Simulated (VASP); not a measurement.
# Electronic density of states of SnTe

SnTe, cubic, space group Fm3̄m (No. 225), with a = 6.313 Å. Computed with PBE in VASP (6 × 6 × 6 k-points). Zero is the top of the valence band.

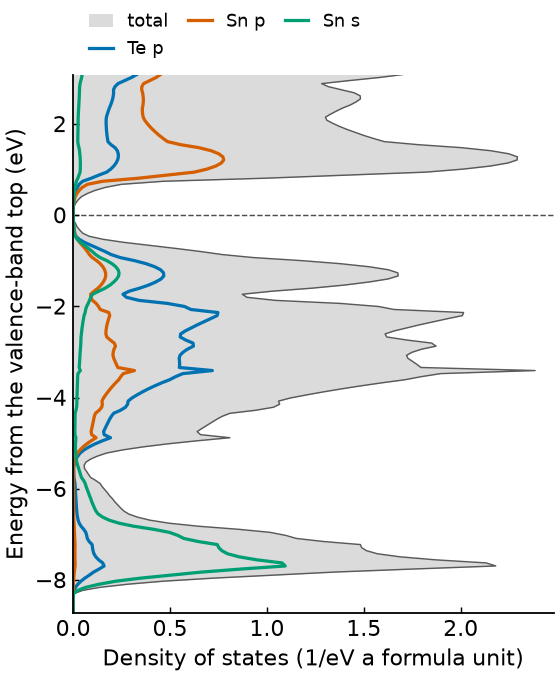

On the mesh of the run the filled and the empty states are 0.08 eV apart. From about −8.2 eV up to zero the filled states follow one another without a break and hold 8 electrons a formula unit. The run's other 12 electrons a formula unit lie deeper. In the first eV above the gap the states are mainly Sn p (about 35 %). Gaps from PBE tend to be too small. So narrow a gap hardly shows in a curve with steps and broadening of this size. The curves by orbital and the shares of the total count only what lies inside spheres round the atoms; the rest lies between them. The run leaves out spin–orbit coupling, which for Te and Sn splits and shifts bands noticeably.

The run (VASP, SCF and DOS, PBE, SnTe, 2 atoms, k-mesh 6×6×6, cutoff 400 eV) took 6.4 s on 2 MPI ranks of AMD EPYC 9R14 (Zen 4), shared host.
